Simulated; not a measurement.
# Spin waves in Fe

Fe, orthorhombic, space group Fmmm (No. 69), a = 2.997 Å, b = 3.883 Å and c = 3.930 Å. Magnons computed with PBEsol, from exchange couplings between the atomic moments.

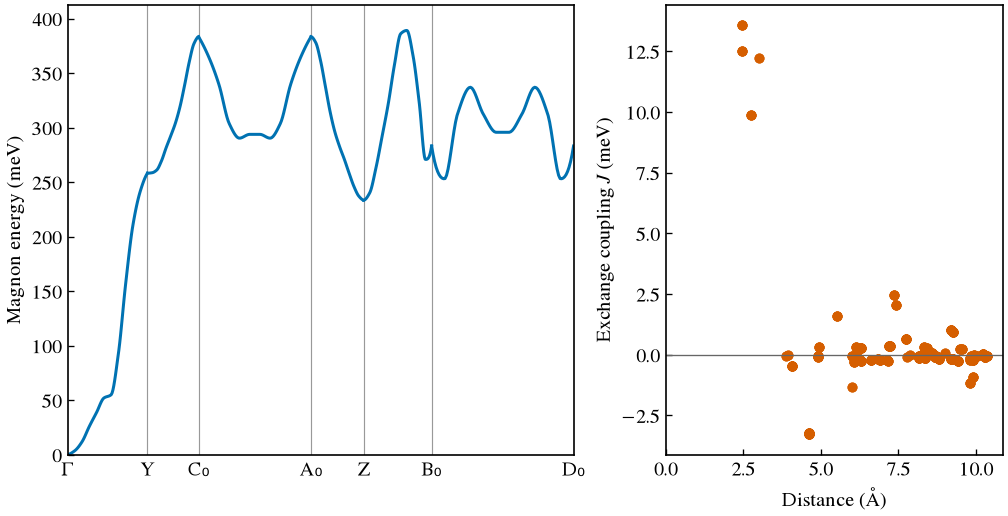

The order computed is ferromagnetic, with moments of 2.24 μB on Fe. It is the lowest of the few orders that were tried for this material, which needn't be the order found in nature. The one branch reaches up to 389.1 meV, between B₀ and Z, about 36 % of the way from B₀. From Γ towards Y the energy starts as the square of the wavevector, as it should in a ferromagnet. The right-hand panel shows the strongest couplings. The largest, 13.6 meV between Fe atoms 2.45 Å apart, favours parallel moments. Energies are minus the sum of J e·e′ over all pairs, each counted twice, with unit vectors e. The calculation is adiabatic: no gap from magnetic anisotropy, and no damping, which in a metal can wash out the upper branches.

This is not the usual form of Fe, which has the space group Im3̄m.

Run time: 23 min on 2 threads of Arm Neoverse V2, shared host (SCF, exchange couplings and bands, from a saved state, PBEsol, spin-polarised, Fe, 1 atom, k-mesh 16×16×16, cutoff 420 eV). The earlier runs whose files it reads are not counted.
